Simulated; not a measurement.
# Relaxation around a Si vacancy in SiO₂

A Si vacancy in SiO₂, a crystal with space group P3₁21: charge state −4, in a supercell of 35 atoms. The atoms were relaxed with r²SCAN.

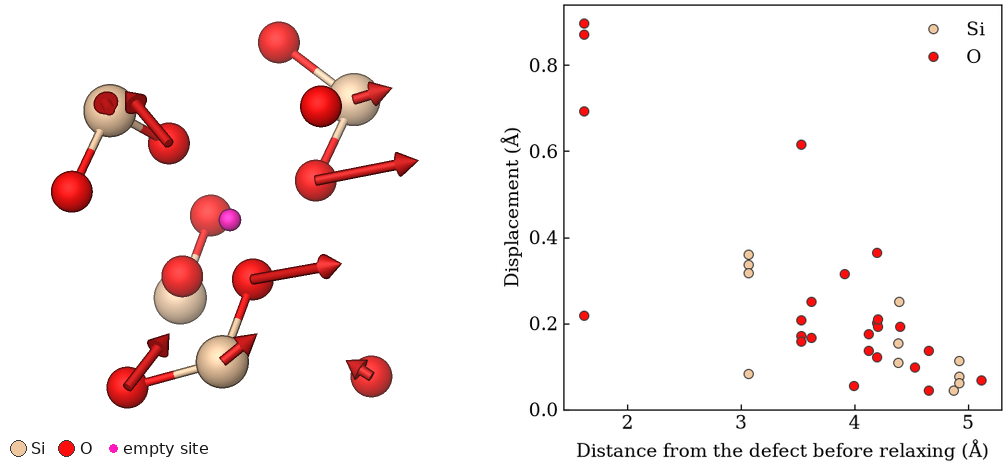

Left: the surroundings of the defect before relaxing, with arrows 2 times as long as the displacements. Right: how far each atom moves.

The nearest neighbours of the empty site are four O. Their distance from it grows from 1.61 to 2.13 Å on average. They don't all do so alike: afterwards they lie between 1.82 and 2.34 Å away. The largest displacement is 0.90 Å; beyond 3.7 Å, half the shortest distance between a defect and its periodic image, no atom moves by more than 0.37 Å.

Run time: 43 s on 4 threads of AMD EPYC 7B13 (Zen 3), shared host (relaxation of atoms, r2SCAN, Si11O24, 35 atoms, charge -4, k-mesh 1×1×1, cutoff 500 eV).
